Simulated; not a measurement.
**MgHSe (doublet): PBE, revPBE, r2SCAN, PBE0, B3LYP over vertical spin and charge gaps and displaced geometries, cc-pVDZ**

How well do these functionals follow the top wave-function level for MgHSe (doublet) over vertical spin and charge gaps and displaced geometries?

The runs use an electronic-structure code, Gaussian basis; cc-pVDZ, all electrons in the functionals.

The runs, in order: PBE, revPBE, r2SCAN, PBE0, B3LYP, at charge 0, doublet; charge 0, quartet; charge 1, singlet; charge 1, triplet; displaced geometry v1; displaced geometry v2 (not every functional at every point).

34 further runs of the same task are left out: 14 for a known fault of the program, 7 that didn't finish, 13 set aside as unsound or not needed. Runs told in other sessions of the task aren't counted.

## Step 1: The system

The geometry is a PBE0/def2-TZVP stationary point (not a proven minimum). No spin-orbit coupling is included. The filled d shell of Se may be among the frozen orbitals whatever the setting's name suggests.

3 atoms, charge 0, spin multiplicity 2.

Atoms are counted from 1 here; the program's logs count them from 0.

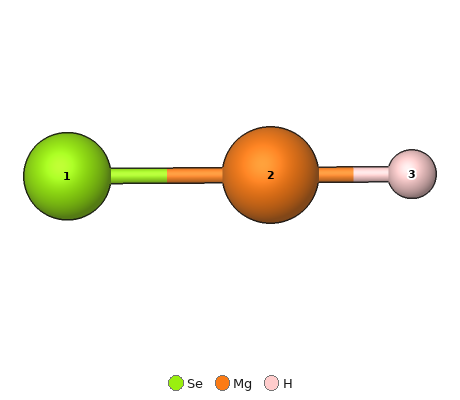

The structure; selenium green, magnesium orange, hydrogen pink; atoms are numbered from 1 in the order of the file.

No dispersion term is added. B3LYP takes the VWN-RPA correlation.

The geometry shown and the zero of energy belong to the point charge 0, doublet. The yardstick, UCCSDT(Q), and other wave-function levels (R restricted, U unrestricted, valence and pair active spaces) come from earlier runs.

## Step 2: PBE, charge 0, doublet

The input, in.yaml:

```yaml
crystal:
  periodic: [false, false, false]
  atoms:
    - {symbol: Se, position_ang: [0.000000, 0.000000, 2.187600]}
    - {symbol: Mg, position_ang: [0.000000, 0.000000, -0.246500]}
    - {symbol: H, position_ang: [0.000000, 0.000000, -1.941100]}
basis:
  gaussian: {orbitals: cc-pVDZ}
magnetization: {spin_polarized: true, initial_magnetization: 1}
hamiltonian: {xc: {name: PBE}}
output: {orbitals: {seedname: orbitals}}
```

Command:

```sh
dft run in.yaml --threads 1 --pin off --events-out ev --progress --plain --max-ram 2393MiB
```

What it wrote, cut to the lines that bear on the results:

```text
Functional definition: PBE
  name "PBE"
  cite "Perdew, Burke & Ernzerhof, Phys. Rev. Lett. 77, 3865 (1996) doi:10.1103/PhysRevLett.77.3865"
  parent pbe
[...]
532 factors; integrals over basis functions are off by at most 9.5e-4 eV
[...]
mean field -70795.93656789 eV, -2601.7026816606 hartree, gradient 6.5e-5 eV, S^2 0.752122; 4 other end points of the search recorded, 0 dependent functions left out
reference -70795.93660916 eV, -2601.7026831773 hartree; 24, 23 occupied and 26, 27 virtual orbitals, 532 factors
Total energy: -70795.93660916 eV, -2601.7026831773 hartree
```

Run time: 7.5 s. Hardware: 1 thread of Arm Neoverse N1, shared host.

From the report: ⟨S²⟩ of the determinant 0.752 (pure doublet: 0.75).

## Step 3: PBE, charge 0, quartet

in.yaml: that of step 2 with these lines changed.

```diff
@@ -8,3 +8,3 @@
   gaussian: {orbitals: cc-pVDZ}
-magnetization: {spin_polarized: true, initial_magnetization: 1}
+magnetization: {spin_polarized: true, initial_magnetization: 3}
 hamiltonian: {xc: {name: PBE}}
```

The command is unchanged.

What it wrote, cut to the lines that bear on the results:

```text
Functional definition: PBE
  name "PBE"
  cite "Perdew, Burke & Ernzerhof, Phys. Rev. Lett. 77, 3865 (1996) doi:10.1103/PhysRevLett.77.3865"
  parent pbe
[...]
532 factors; integrals over basis functions are off by at most 9.5e-4 eV
[...]
mean field -70791.89159188 eV, -2601.5540315342 hartree, gradient 2.1e-5 eV, S^2 3.752936; 20 other end points of the search recorded, 0 dependent functions left out
reference -70791.89163516 eV, -2601.5540331247 hartree; 25, 22 occupied and 25, 28 virtual orbitals, 532 factors
Total energy: -70791.89163516 eV, -2601.5540331247 hartree
```

It took 33 s on 1 thread of Arm Neoverse N1, shared host.

From the report: ⟨S²⟩ of the determinant 3.753 (pure quartet: 3.75).

From charge 0, doublet: +390.3 kJ/mol.

## Step 4: PBE, charge 1, singlet

in.yaml: that of step 3 with these lines changed.

```diff
@@ -8,3 +8,4 @@
   gaussian: {orbitals: cc-pVDZ}
-magnetization: {spin_polarized: true, initial_magnetization: 3}
+total_charge: 1
+magnetization: {spin_polarized: true, initial_magnetization: 0}
 hamiltonian: {xc: {name: PBE}}
```

Launched as before.

What it wrote, cut to the lines that bear on the results:

```text
Functional definition: PBE
  name "PBE"
  cite "Perdew, Burke & Ernzerhof, Phys. Rev. Lett. 77, 3865 (1996) doi:10.1103/PhysRevLett.77.3865"
  parent pbe
[...]
532 factors; integrals over basis functions are off by at most 9.5e-4 eV
[...]
mean field -70786.82444836 eV, -2601.3678174442 hartree, gradient 2.8e-5 eV, S^2 1.006191; 26 other end points of the search recorded, 0 dependent functions left out
reference -70786.82448902 eV, -2601.3678189384 hartree; 23, 23 occupied and 27, 27 virtual orbitals, 532 factors
Total energy: -70786.82448902 eV, -2601.3678189384 hartree
```

Run time: 39 s. Hardware: 1 thread of Arm Neoverse N1, shared host.

From the report: ⟨S²⟩ of the determinant 1.006 (pure singlet: 0.00). The determinant of PBE (⟨S²⟩ 1.01) is far from a pure spin state, so its energy mixes those of several spin states; that is harmless only where they are near-degenerate.

From charge 0, doublet: +879.2 kJ/mol.

## Step 5: PBE, charge 1, triplet

in.yaml: that of step 4 with these lines changed.

```diff
@@ -9,3 +9,3 @@
 total_charge: 1
-magnetization: {spin_polarized: true, initial_magnetization: 0}
+magnetization: {spin_polarized: true, initial_magnetization: 2}
 hamiltonian: {xc: {name: PBE}}
```

Launched as before.

What it wrote, cut to the lines that bear on the results:

```text
Functional definition: PBE
  name "PBE"
  cite "Perdew, Burke & Ernzerhof, Phys. Rev. Lett. 77, 3865 (1996) doi:10.1103/PhysRevLett.77.3865"
  parent pbe
[...]
532 factors; integrals over basis functions are off by at most 9.5e-4 eV
[...]
mean field -70787.11432394 eV, -2601.3784701755 hartree, gradient 4.8e-5 eV, S^2 2.004316; 15 other end points of the search recorded, 0 dependent functions left out
reference -70787.11436490 eV, -2601.3784716807 hartree; 24, 22 occupied and 26, 28 virtual orbitals, 532 factors
Total energy: -70787.11436490 eV, -2601.3784716807 hartree
```

It took 20 s on 1 thread of Arm Neoverse N1, shared host.

From the report: ⟨S²⟩ of the determinant 2.004 (pure triplet: 2.00).

From charge 0, doublet: +851.2 kJ/mol.

## Step 6: PBE, displaced geometry v1

The input, in.yaml:

```yaml
crystal:
  periodic: [false, false, false]
  atoms:
    - {symbol: Se, position_ang: [-0.015433, -0.009008, 2.209240]}
    - {symbol: Mg, position_ang: [-0.016266, -0.025151, -0.236013]}
    - {symbol: H, position_ang: [0.031698, 0.034159, -1.973227]}
basis:
  gaussian: {orbitals: cc-pVDZ}
magnetization: {spin_polarized: true, initial_magnetization: 1}
hamiltonian: {xc: {name: PBE}}
output: {orbitals: {seedname: orbitals}}
```

Launched as before.

What it wrote, cut to the lines that bear on the results:

```text
Functional definition: PBE
  name "PBE"
  cite "Perdew, Burke & Ernzerhof, Phys. Rev. Lett. 77, 3865 (1996) doi:10.1103/PhysRevLett.77.3865"
  parent pbe
[...]
532 factors; integrals over basis functions are off by at most 9.9e-4 eV
[...]
mean field -70795.93553239 eV, -2601.7026436068 hartree, gradient 1.5e-6 eV, S^2 0.752162; 6 other end points of the search recorded, 0 dependent functions left out
reference -70795.93557366 eV, -2601.7026451233 hartree; 24, 23 occupied and 26, 27 virtual orbitals, 532 factors
Total energy: -70795.93557366 eV, -2601.7026451233 hartree
```

Wall time 23 s (1 thread of Arm Neoverse N1, shared host).

From the report: ⟨S²⟩ of the determinant 0.752 (pure doublet: 0.75).

From charge 0, doublet: +0.1 kJ/mol.

## Step 7: PBE, displaced geometry v2

The input, in.yaml:

```yaml
crystal:
  periodic: [false, false, false]
  atoms:
    - {symbol: Se, position_ang: [0.084376, 0.005225, 2.182598]}
    - {symbol: Mg, position_ang: [-0.080498, 0.013599, -0.239909]}
    - {symbol: H, position_ang: [-0.003878, -0.018825, -1.942689]}
basis:
  gaussian: {orbitals: cc-pVDZ}
magnetization: {spin_polarized: true, initial_magnetization: 1}
hamiltonian: {xc: {name: PBE}}
output: {orbitals: {seedname: orbitals}}
```

The command is unchanged.

What it wrote, cut to the lines that bear on the results:

```text
Functional definition: PBE
  name "PBE"
  cite "Perdew, Burke & Ernzerhof, Phys. Rev. Lett. 77, 3865 (1996) doi:10.1103/PhysRevLett.77.3865"
  parent pbe
[...]
532 factors; integrals over basis functions are off by at most 9.6e-4 eV
[...]
mean field -70795.93118823 eV, -2601.7024839616 hartree, gradient 1.8e-6 eV, S^2 0.752120; 7 other end points of the search recorded, 0 dependent functions left out
reference -70795.93122954 eV, -2601.7024854800 hartree; 24, 23 occupied and 26, 27 virtual orbitals, 532 factors
Total energy: -70795.93122954 eV, -2601.7024854800 hartree
```

It took 35 s on 1 thread of Arm Neoverse N1, shared host.

From the report: ⟨S²⟩ of the determinant 0.752 (pure doublet: 0.75).

From charge 0, doublet: +0.5 kJ/mol.

## Step 8: revPBE, charge 0, doublet

The input, in.yaml:

```yaml
crystal:
  periodic: [false, false, false]
  atoms:
    - {symbol: Se, position_ang: [0.000000, 0.000000, 2.187600]}
    - {symbol: Mg, position_ang: [0.000000, 0.000000, -0.246500]}
    - {symbol: H, position_ang: [0.000000, 0.000000, -1.941100]}
basis:
  gaussian: {orbitals: cc-pVDZ}
magnetization: {spin_polarized: true, initial_magnetization: 1}
hamiltonian: {xc: {name: revPBE}}
```

The command is unchanged.

What it wrote, cut to the lines that bear on the results:

```text
Functional definition: revPBE
  name "revPBE"
  cite "Zhang & Yang, Phys. Rev. Lett. 80, 890 (1998) doi:10.1103/PhysRevLett.80.890"
  cite "Perdew, Burke & Ernzerhof, Phys. Rev. Lett. 77, 3865 (1996) doi:10.1103/PhysRevLett.77.3865"
[...]
532 factors; integrals over basis functions are off by at most 9.5e-4 eV
[...]
mean field -70802.67901088 eV, -2601.9504618702 hartree, gradient 2.9e-5 eV, S^2 0.752355; 4 other end points of the search recorded, 0 dependent functions left out
reference -70802.67906213 eV, -2601.9504637537 hartree; 24, 23 occupied and 26, 27 virtual orbitals, 532 factors
Total energy: -70802.67906213 eV, -2601.9504637537 hartree
```

Wall time 8 s (1 thread of Arm Neoverse N1, shared host).

From the report: ⟨S²⟩ of the determinant 0.752 (pure doublet: 0.75).

## Step 9: revPBE, displaced geometry v2

The input, in.yaml:

```yaml
crystal:
  periodic: [false, false, false]
  atoms:
    - {symbol: Se, position_ang: [0.084376, 0.005225, 2.182598]}
    - {symbol: Mg, position_ang: [-0.080498, 0.013599, -0.239909]}
    - {symbol: H, position_ang: [-0.003878, -0.018825, -1.942689]}
basis:
  gaussian: {orbitals: cc-pVDZ}
magnetization: {spin_polarized: true, initial_magnetization: 1}
hamiltonian: {xc: {name: revPBE}}
```

Same command.

What it wrote, cut to the lines that bear on the results:

```text
Functional definition: revPBE
  name "revPBE"
  cite "Zhang & Yang, Phys. Rev. Lett. 80, 890 (1998) doi:10.1103/PhysRevLett.80.890"
  cite "Perdew, Burke & Ernzerhof, Phys. Rev. Lett. 77, 3865 (1996) doi:10.1103/PhysRevLett.77.3865"
[...]
532 factors; integrals over basis functions are off by at most 9.6e-4 eV
[...]
mean field -70802.67338497 eV, -2601.9502551220 hartree, gradient 6.8e-7 eV, S^2 0.752353; 7 other end points of the search recorded, 0 dependent functions left out
reference -70802.67343627 eV, -2601.9502570072 hartree; 24, 23 occupied and 26, 27 virtual orbitals, 532 factors
Total energy: -70802.67343627 eV, -2601.9502570072 hartree
```

Run time: 35 s. Hardware: 1 thread of Arm Neoverse N1, shared host.

From the report: ⟨S²⟩ of the determinant 0.752 (pure doublet: 0.75).

From charge 0, doublet: +0.5 kJ/mol.

## Step 10: r2SCAN, charge 0, doublet

The input, in.yaml:

```yaml
crystal:
  periodic: [false, false, false]
  atoms:
    - {symbol: Se, position_ang: [0.000000, 0.000000, 2.187600]}
    - {symbol: Mg, position_ang: [0.000000, 0.000000, -0.246500]}
    - {symbol: H, position_ang: [0.000000, 0.000000, -1.941100]}
basis:
  gaussian: {orbitals: cc-pVDZ}
magnetization: {spin_polarized: true, initial_magnetization: 1}
hamiltonian: {xc: {name: r2SCAN}}
output: {forces: true}
```

Same command.

What it wrote:

```text
Functional definition: r2SCAN
  name "r2SCAN"
  cite "Furness, Kaplan, Ning, Perdew & Sun, J. Phys. Chem. Lett. 11, 8208 (2020) doi:10.1021/acs.jpclett.0c02405"
  cite "Furness, Kaplan, Ning, Perdew & Sun, J. Phys. Chem. Lett. 11, 9248 (2020) doi:10.1021/acs.jpclett.0c03077"
  parent r2scan
  parameter k0 = 0.174
  parameter k1 = 0.065
  parameter a1 = 4.9479
  exchange = r2scan_x(k0 = k0, k1 = k1, a1 = a1)
  correlation = r2scan_c
532 factors; integrals over basis functions are off by at most 9.5e-4 eV
mean field evaluation 1: about -70807.1899 eV, gradient 1.0e1 eV
mean field evaluation 2: about -70807.3362 eV, gradient 1.1e1 eV
mean field evaluation 4: about -70808.2408 eV, gradient 4.2e-1 eV
mean field evaluation 8: about -70808.2397 eV, gradient 7.9e-3 eV
mean field evaluation 16: about -70806.2269 eV, gradient 7.9e0 eV
mean field evaluation 32: about -70807.2528 eV, gradient 7.6e-1 eV
mean field -70808.23966795 eV, -2602.1548122483 hartree, gradient 7.2e-5 eV, S^2 0.753737; 4 other end points of the search recorded, 0 dependent functions left out
the calculation of the forces begins
reference -70808.23968746 eV, -2602.1548129654 hartree; 24, 23 occupied and 26, 27 virtual orbitals, 532 factors
Total energy: -70808.23968746 eV, -2602.1548129654 hartree
Atom 0 at     0.000000     0.000000     2.187600 Å, force     0.000000     0.000000     0.046937 eV/Å
Atom 1 at     0.000000     0.000000    -0.246500 Å, force     0.000000     0.000000     0.017113 eV/Å
Atom 2 at     0.000000     0.000000    -1.941100 Å, force    -0.000000    -0.000000    -0.064050 eV/Å
Dipole moment:    -0.000000     0.000000    -0.202108 e Å
```

Run time: 20 s. Hardware: 1 thread of Arm Neoverse N1, shared host.

From the report: ⟨S²⟩ of the determinant 0.754 (pure doublet: 0.75).

## Step 11: r2SCAN, charge 0, quartet

in.yaml: that of step 10 with these lines changed.

```diff
@@ -8,4 +8,3 @@
   gaussian: {orbitals: cc-pVDZ}
-magnetization: {spin_polarized: true, initial_magnetization: 1}
+magnetization: {spin_polarized: true, initial_magnetization: 3}
 hamiltonian: {xc: {name: r2SCAN}}
-output: {forces: true}
```

The command is unchanged.

What it wrote, cut to the lines that bear on the results:

```text
Functional definition: r2SCAN
  name "r2SCAN"
  cite "Furness, Kaplan, Ning, Perdew & Sun, J. Phys. Chem. Lett. 11, 8208 (2020) doi:10.1021/acs.jpclett.0c02405"
  cite "Furness, Kaplan, Ning, Perdew & Sun, J. Phys. Chem. Lett. 11, 9248 (2020) doi:10.1021/acs.jpclett.0c03077"
  parent r2scan
[...]
532 factors; integrals over basis functions are off by at most 9.5e-4 eV
[...]
mean field -70803.95405238 eV, -2601.9973187812 hartree, gradient 2.3e-5 eV, S^2 3.758773; 19 other end points of the search recorded, 0 dependent functions left out
reference -70803.95407242 eV, -2601.9973195175 hartree; 25, 22 occupied and 25, 28 virtual orbitals, 532 factors
Total energy: -70803.95407242 eV, -2601.9973195175 hartree
```

Run time: 87 s. Hardware: 1 thread of Arm Neoverse N1, shared host.

From the report: ⟨S²⟩ of the determinant 3.759 (pure quartet: 3.75).

From charge 0, doublet: +413.5 kJ/mol.

## Step 12: r2SCAN, charge 1, singlet

in.yaml: that of step 11 with these lines changed.

```diff
@@ -8,3 +8,5 @@
   gaussian: {orbitals: cc-pVDZ}
-magnetization: {spin_polarized: true, initial_magnetization: 3}
+total_charge: 1
+magnetization: {spin_polarized: true, initial_magnetization: 0}
 hamiltonian: {xc: {name: r2SCAN}}
+output: {forces: true}
```

The command is unchanged.

What it wrote:

```text
Functional definition: r2SCAN
  name "r2SCAN"
  cite "Furness, Kaplan, Ning, Perdew & Sun, J. Phys. Chem. Lett. 11, 8208 (2020) doi:10.1021/acs.jpclett.0c02405"
  cite "Furness, Kaplan, Ning, Perdew & Sun, J. Phys. Chem. Lett. 11, 9248 (2020) doi:10.1021/acs.jpclett.0c03077"
  parent r2scan
  parameter k0 = 0.174
  parameter k1 = 0.065
  parameter a1 = 4.9479
  exchange = r2scan_x(k0 = k0, k1 = k1, a1 = a1)
  correlation = r2scan_c
532 factors; integrals over basis functions are off by at most 9.5e-4 eV
mean field evaluation 1: about -70772.1539 eV, gradient 3.6e1 eV
mean field evaluation 2: about -70589.4638 eV, gradient 1.1e2 eV
mean field evaluation 4: about -70793.9531 eV, gradient 1.8e1 eV
mean field evaluation 8: about -70796.8409 eV, gradient 6.5e0 eV
mean field evaluation 16: about -70797.8246 eV, gradient 2.1e-2 eV
mean field evaluation 32: about -70798.9855 eV, gradient 2.2e-5 eV
mean field evaluation 64: about -70797.3534 eV, gradient 4.4e-5 eV
mean field evaluation 96: about -70798.5668 eV, gradient 4.6e-1 eV
mean field evaluation 128: about -70798.6556 eV, gradient 4.1e0 eV
mean field evaluation 160: about -70798.6346 eV, gradient 9.9e-1 eV
mean field -70798.98554398 eV, -2601.8147294652 hartree, gradient 2.2e-5 eV, S^2 1.012953; 19 other end points of the search recorded, 0 dependent functions left out
the calculation of the forces begins
reference -70798.98555844 eV, -2601.8147299965 hartree; 23, 23 occupied and 27, 27 virtual orbitals, 532 factors
WARN: the results are in doubt because the forces break the atoms' symmetry
Total energy: -70798.98555844 eV, -2601.8147299965 hartree
Atom 0 at     0.000000     0.000000     2.187600 Å, force     0.031152    -0.031981     1.142329 eV/Å
Atom 1 at     0.000000     0.000000    -0.246500 Å, force    -0.075895     0.077920    -0.797252 eV/Å
Atom 2 at     0.000000     0.000000    -1.941100 Å, force     0.044743    -0.045940    -0.345077 eV/Å
Dipole moment:    -0.028665     0.029432    -0.778195 e Å
In doubt: the forces break the atoms' symmetry
```

It took 89 s on 1 thread of Arm Neoverse N1, shared host.

From the report: ⟨S²⟩ of the determinant 1.013 (pure singlet: 0.00). The determinant of r2SCAN (⟨S²⟩ 1.01) is far from a pure spin state, so its energy mixes those of several spin states; that is harmless only where they are near-degenerate. Mind the lines of doubt at the end of the log.

From charge 0, doublet: +892.9 kJ/mol.

## Step 13: r2SCAN, charge 1, triplet

in.yaml: that of step 12 with these lines changed.

```diff
@@ -9,3 +9,3 @@
 total_charge: 1
-magnetization: {spin_polarized: true, initial_magnetization: 0}
+magnetization: {spin_polarized: true, initial_magnetization: 2}
 hamiltonian: {xc: {name: r2SCAN}}
```

Launched as before.

What it wrote:

```text
Functional definition: r2SCAN
  name "r2SCAN"
  cite "Furness, Kaplan, Ning, Perdew & Sun, J. Phys. Chem. Lett. 11, 8208 (2020) doi:10.1021/acs.jpclett.0c02405"
  cite "Furness, Kaplan, Ning, Perdew & Sun, J. Phys. Chem. Lett. 11, 9248 (2020) doi:10.1021/acs.jpclett.0c03077"
  parent r2scan
  parameter k0 = 0.174
  parameter k1 = 0.065
  parameter a1 = 4.9479
  exchange = r2scan_x(k0 = k0, k1 = k1, a1 = a1)
  correlation = r2scan_c
532 factors; integrals over basis functions are off by at most 9.5e-4 eV
mean field evaluation 1: about -70793.6660 eV, gradient 2.2e1 eV
mean field evaluation 2: about -70756.1337 eV, gradient 6.3e1 eV
mean field evaluation 4: about -70798.8104 eV, gradient 6.1e0 eV
mean field evaluation 8: about -70795.4375 eV, gradient 1.4e1 eV
mean field evaluation 16: about -70799.2830 eV, gradient 4.5e-2 eV
mean field evaluation 32: about -70797.5532 eV, gradient 3.4e0 eV
mean field evaluation 64: about -70798.7795 eV, gradient 1.7e-3 eV
mean field evaluation 96: about -70798.4088 eV, gradient 3.7e0 eV
mean field evaluation 128: about -70796.3256 eV, gradient 1.2e1 eV
mean field -70799.28280812 eV, -2601.8256537210 hartree, gradient 2.0e-5 eV, S^2 2.008265; 13 other end points of the search recorded, 0 dependent functions left out
the calculation of the forces begins
reference -70799.28282334 eV, -2601.8256542801 hartree; 24, 22 occupied and 26, 28 virtual orbitals, 532 factors
WARN: the results are in doubt because the forces break the atoms' symmetry
Total energy: -70799.28282334 eV, -2601.8256542801 hartree
Atom 0 at     0.000000     0.000000     2.187600 Å, force     0.028094    -0.028672     1.400203 eV/Å
Atom 1 at     0.000000     0.000000    -0.246500 Å, force    -0.068447     0.069856    -1.273482 eV/Å
Atom 2 at     0.000000     0.000000    -1.941100 Å, force     0.040353    -0.041184    -0.126722 eV/Å
Dipole moment:    -0.027286     0.027848    -0.555329 e Å
In doubt: the forces break the atoms' symmetry
```

Wall time 55 s (1 thread of Arm Neoverse N1, shared host).

From the report: ⟨S²⟩ of the determinant 2.008 (pure triplet: 2.00). The program marks this result as in doubt; its last lines say why.

From charge 0, doublet: +864.2 kJ/mol.

[end of part 1 of 3]
